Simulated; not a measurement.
# Lattice vibrations of TiC along high-symmetry lines

TiC in the cubic space group Fm3̄m, a = 4.333 Å. The plot shows phonons computed with PBE by linear response on a 4 × 4 × 4 mesh of wavevectors, at the computed lattice constants. Acoustic and optical branches have colours of their own. The density of states beside it is slightly smoothed. Dots mark the points of the path between which the lines are smooth curves.

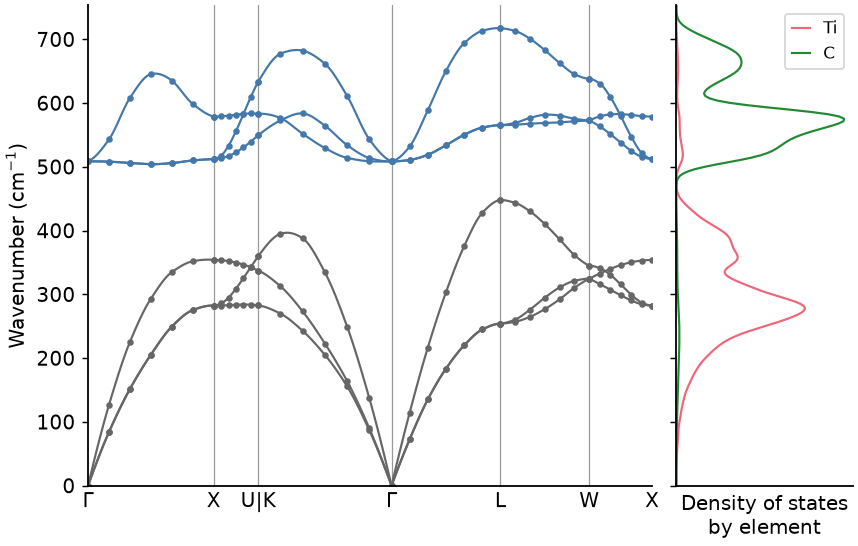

A gap from 448 to 504 cm⁻¹ parts the acoustic from the optical branches. Under the gap Ti carries about 95 % of the kinetic energy, over it C carries about 95 %. The density of states peaks near 575 cm⁻¹; half of all modes lie below 448 cm⁻¹. Along Γ–X, for example, the two lowest branches coincide: they are the transverse acoustic pair, which reaches 282 cm⁻¹ at X. At 300 K the thermal energy kT corresponds to 209 cm⁻¹; the harmonic heat capacity then reaches 69 % of the classical 3R per mole of atoms.

Run time: 19 s on 1 × NVIDIA GB200 (shared by up to 2 runs) with 16 threads of Arm Neoverse V2, shared host (DFPT phonons and electron-phonon coupling, PBE, TiC, 2 atoms, k-mesh 12×12×12, cutoff 420 eV, q-mesh 4×4×4, dense mesh 16×16×16).
